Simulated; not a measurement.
# Infrared spectrum of LaN from first principles

LaN in the hexagonal space group P6₃mc, a = 4.101 Å and c = 5.720 Å. Zone-centre modes computed with LDA by linear response (a plane-wave cutoff of 420 eV and 9 × 9 × 6 k-points), at the computed lattice constants. Each line is drawn with a width of 12 cm⁻¹, chosen for the plot; the lines are those of transverse modes, and the longitudinal ones of polar modes lie higher.

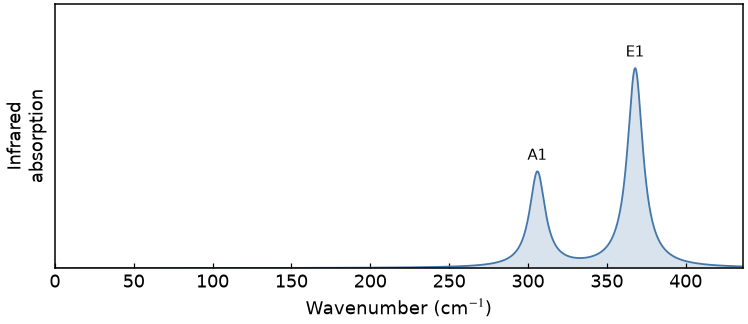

Of the 12 modes at the zone centre three are acoustic. The other 9 lie at six frequencies. In the infrared spectrum the E1 mode at 368.0 cm⁻¹ stands out.

```
frequency (cm⁻¹)  modes  infrared (strongest = 100)
            89.7      2                           0
           195.6      1                           0
           306.0      1                          48
           344.6      2                           0
           368.0      2                         100
           372.0      1                           0
```

LaN normally takes another structure (Fm3̄m).

Run time: 84 s on 2 threads of Intel Xeon 6975P-C (Granite Rapids), shared host (DFPT phonons, LDA, LaN, 4 atoms, k-mesh 9×9×6, cutoff 420 eV).
